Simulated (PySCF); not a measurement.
# VHCl2O2 (SMILES [O]=[V]([OH])([Cl])[Cl]) at B3LYP/def2-SVP

Aim: the vertical ionisation energy of VHCl2O2 at B3LYP/def2-SVP, from 2 runs. The job is set up through a Python script.

The results are computed with PySCF 2.14.0.

## (1) The molecule

VHCl2O2 has 6 atoms, charge 0, and is taken as a singlet. As SMILES, `[O]=[V]([OH])([Cl])[Cl]`. Geometry: relaxed at PBE0-D4/def2-TZVP. This is one conformer, not always the lowest.

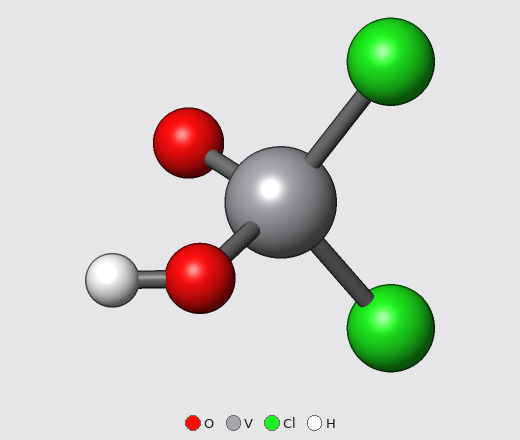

The structure, seen from a chosen angle (oxygen red, vanadium grey, chlorine green, hydrogen white).

## (2) A single-point energy at B3LYP/def2-SVP

Contents of job.py:

```python
from pyscf import gto, dft

molecule = gto.M(
    atom='''
O     -1.255600     0.097700     1.020500
V     -0.268500     0.117800    -0.166200
O      1.258700    -0.503500     0.381200
Cl    -1.054400    -1.119700    -1.729800
Cl    -0.047700     2.141200    -0.837600
H      1.409500    -0.797400     1.285700
''',
    spin=0,
    max_memory=1860,
    basis='def2-svp',
    verbose=4,
)

mf = dft.RKS(molecule)
mf.xc = 'b3lyp'
mf.grids.level = 4
mf.conv_tol = 1e-10
mf.kernel()
if not mf.converged:
    mf = mf.newton().run(mf.mo_coeff, mf.mo_occ)

etot = mf.e_tot
print('Final energy', etot)
```

The run is started by

```
$ OMP_NUM_THREADS=1 python job.py
```

Standard output:

```text
PySCF version 2.14.0

[INPUT] num. atoms = 6
[INPUT] num. electrons = 74
[INPUT] charge = 0
[INPUT] spin (= nelec alpha-beta = 2S) = 0
[INPUT] symmetry False subgroup None
[INPUT] Mole.unit = angstrom
[INPUT] Symbol           X                Y                Z      unit          X                Y                Z       unit  Magmom
[INPUT]  1 O     -1.255600000000   0.097700000000   1.020500000000 AA   -2.372740122004   0.184626242370   1.928465510119 Bohr   0.0
[INPUT]  2 V     -0.268500000000   0.117800000000  -0.166200000000 AA   -0.507391464446   0.222609737474  -0.314072481903 Bohr   0.0
[INPUT]  3 O      1.258700000000  -0.503500000000   0.381200000000 AA    2.378598272990  -0.951477103719   0.720363598684 Bohr   0.0
[INPUT]  4 Cl    -1.054400000000  -1.119700000000  -1.729800000000 AA   -1.992527225741  -2.115926341675  -3.268848250273 Bohr   0.0
[INPUT]  5 Cl    -0.047700000000   2.141200000000  -0.837600000000 AA   -0.090139936142   4.046281577919  -1.582834601936 Bohr   0.0
[INPUT]  6 H      1.409500000000  -0.797400000000   1.285700000000 AA    2.663568972574  -1.506867611728   2.429620878353 Bohr   0.0

nuclear repulsion = 476.685451613569
number of shells = 42
number of NR pGTOs = 200
number of NR cGTOs = 100
basis = def2-svp
ecp = {}

******** <class 'pyscf.dft.rks.RKS'> ********
method = RKS
initial guess = minao
damping factor = 0
level_shift factor = 0
DIIS = <class 'pyscf.scf.diis.CDIIS'>
diis_start_cycle = 1
diis_space = 8
diis_damp = 0
SCF conv_tol = 1e-10
SCF conv_tol_grad = None
SCF max_cycles = 50
direct_scf = True
direct_scf_tol = 1e-13
XC library pyscf.dft.libxc version 7.0.0
    S. Lehtola, C. Steigemann, M. J.T. Oliveira, and M. A.L. Marques.,  SoftwareX 7, 1–5 (2018)
XC functionals = b3lyp
    P. J. Stephens, F. J. Devlin, C. F. Chabalowski, and M. J. Frisch.,  J. Phys. Chem. 98, 11623 (1994)
radial grids:
    Treutler-Ahlrichs [JCP 102, 346 (1995); DOI:10.1063/1.469408] (M4) radial grids

becke partition: Becke, JCP 88, 2547 (1988); DOI:10.1063/1.454033
pruning grids: <function nwchem_prune>
grids dens level: 4
symmetrized grids: False
atomic radii adjust function: <function treutler_atomic_radii_adjust>
small_rho_cutoff = 0
Set gradient conv threshold to 1e-05
Initial guess from minao.
tot grids = 160376
init E= -2015.27865614823
  HOMO = -0.400263012650309  LUMO = -0.248624213482077  gap/eV = 4.12630
cycle= 1 E= -2014.8302132535  delta_E= 0.448  |g|= 1.31  |ddm|= 2.97
  HOMO = -0.287342228847526  LUMO = -0.184852325975751  gap/eV = 2.78889
cycle= 2 E= -2001.79975841336  delta_E=   13  |g|= 7.93  |ddm|= 4.14
  HOMO = -0.269213856721973  LUMO = -0.0828155049446115  gap/eV = 5.07216
cycle= 3 E= -2015.02880660592  delta_E= -13.2  |g|= 0.819  |ddm|= 3.55
  HOMO = -0.318280642243692  LUMO = -0.186604784805139  gap/eV = 3.58308
cycle= 4 E= -2015.0454977216  delta_E= -0.0167  |g|= 0.715  |ddm|= 0.894
  HOMO = -0.330563951668122  LUMO = -0.153240186474694  gap/eV = 4.82523
cycle= 5 E= -2015.1505788701  delta_E= -0.105  |g|= 0.203  |ddm|= 0.494
  HOMO = -0.325352974532886  LUMO = -0.146878858935267  gap/eV = 4.85653
cycle= 6 E= -2015.15561531586  delta_E= -0.00504  |g|= 0.116  |ddm|= 0.0653
  HOMO = -0.322628141841283  LUMO = -0.1466484076419  gap/eV = 4.78865
cycle= 7 E= -2015.15656224005  delta_E= -0.000947  |g|= 0.09  |ddm|= 0.0659
  HOMO = -0.324318260848489  LUMO = -0.143855192147796  gap/eV = 4.91065
cycle= 8 E= -2015.1580481228  delta_E= -0.00149  |g|= 0.00963  |ddm|= 0.0439
  HOMO = -0.324437197457525  LUMO = -0.143722886850866  gap/eV = 4.91749
cycle= 9 E= -2015.15806409748  delta_E= -1.6e-05  |g|= 0.00155  |ddm|= 0.00468
  HOMO = -0.324395458303482  LUMO = -0.143691872059484  gap/eV = 4.91720
cycle= 10 E= -2015.15806458741  delta_E= -4.9e-07  |g|= 0.000458  |ddm|= 0.00126
  HOMO = -0.324389562808062  LUMO = -0.143721043725909  gap/eV = 4.91624
cycle= 11 E= -2015.15806462881  delta_E= -4.14e-08  |g|= 3.4e-05  |ddm|= 0.000276
  HOMO = -0.324390177480019  LUMO = -0.143718781014722  gap/eV = 4.91632
cycle= 12 E= -2015.15806462919  delta_E= -3.81e-10  |g|= 1.02e-05  |ddm|= 4.14e-05
  HOMO = -0.324390719131671  LUMO = -0.143718272722887  gap/eV = 4.91635
cycle= 13 E= -2015.15806462922  delta_E= -3.5e-11  |g|= 7.29e-06  |ddm|= 1.97e-05
  HOMO = -0.324390389995319  LUMO = -0.143719975839523  gap/eV = 4.91629
Extra cycle  E= -2015.15806462914  delta_E= 8.46e-11  |g|= 2.08e-05  |ddm|= 2.55e-05
converged SCF energy = -2015.15806462914
Final energy -2015.1580646291402
```

Run time: 12 s. Hardware: 1 thread of Intel Xeon 6975P-C (Granite Rapids), shared host; peak memory 0.53 GiB.

## (3) The doublet cation at the same level

Contents of run.py:

```python
from pyscf import gto, dft

mol = gto.M(
    atom=[
    ('O', (-1.255600, 0.097700, 1.020500)),
    ('V', (-0.268500, 0.117800, -0.166200)),
    ('O', (1.258700, -0.503500, 0.381200)),
    ('Cl', (-1.054400, -1.119700, -1.729800)),
    ('Cl', (-0.047700, 2.141200, -0.837600)),
    ('H', (1.409500, -0.797400, 1.285700)),
],
    basis='def2-svp',
    charge=1,
    verbose=3,
    max_memory=1860,
    spin=1,
)

ks = dft.UKS(mol, xc='b3lyp')
ks.grids.level = 4
ks.conv_tol = 1e-10
ks.kernel()
if not ks.converged:
    ks = ks.newton().run(ks.mo_coeff, ks.mo_occ)

etot = ks.e_tot
print('Final energy', etot)
```

The run is started by

```
$ OMP_NUM_THREADS=1 python run.py
```

Standard output:

```text
WARN: HOMO -0.400263012650308 >= LUMO -0.400263012650309

converged SCF energy = -2014.74461939444  <S^2> = 0.77407331  2S+1 = 2.0239302
Final energy -2014.7446193944363
```

Wall time 38 s (1 thread of Intel Xeon 6975P-C (Granite Rapids), shared host); peak memory 0.54 GiB.

## (4) Results

At B3LYP/def2-SVP:

| quantity | value |
| --- | --- |
| singlet VHCl2O2: total energy | -2015.15806 Eh |
| singlet VHCl2O2: dipole moment | 2.28 D |
| singlet VHCl2O2: HOMO energy | -8.83 eV |
| singlet VHCl2O2: LUMO energy | -3.91 eV |
| singlet VHCl2O2: HOMO–LUMO gap | 4.92 eV |
| doublet cation: total energy | -2014.74462 Eh |
| doublet cation: HOMO energy (highest over α and β) | -15.21 eV |
| doublet cation: LUMO energy (lowest over α and β) | -13.66 eV |
| doublet cation: ⟨S²⟩ | 0.774 |
| vertical ionisation energy (to the doublet cation) | 11.250 eV |

**Reading.** The vertical ionisation energy comes to 11.25 eV (1086 kJ/mol). −ε(HOMO) before ionisation, 8.83 eV, is 2.42 eV below this ionisation energy. Mulliken charges (singlet VHCl2O2) run from -0.37 on O3 to +0.77 on V2; they depend strongly on the basis. Mulliken charges (doublet cation) run from -0.29 on O3 to +0.82 on V2; they depend strongly on the basis.
